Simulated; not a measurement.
# Structure of WS₂

WS₂ in the hexagonal space group P6₃/mmc, a = 3.126 Å and c = 12.155 Å. This is the relaxed structure, by LDA.

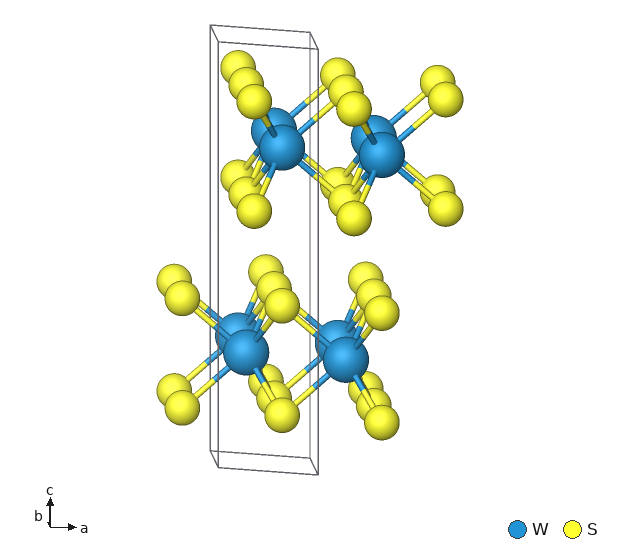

Thin lines mark the conventional cell. Atoms beyond the cell are drawn where they complete the neighbours of those inside.

## Read from the plot

1. How many S atoms surround each W, and how are they arranged?
2. And seen from S: to which atoms is it bound?
3. Which formula do these two numbers give?

## Answers

1. Six S, at the corners of a trigonal prism, 2.39 Å away.
2. To three W.
3. Each W has 6 bonds to S and each S has 3 to W, so there are 6/3 = 2 S for each W: WS₂.

Cost of the run (cell relaxation, LDA, WS2, 6 atoms, k-mesh 9×9×2, cutoff 420 eV): 6.8 s of wall time on 8 threads of Intel Xeon Platinum 8259CL at 2.50GHz (Skylake/Cascade Lake), shared host.
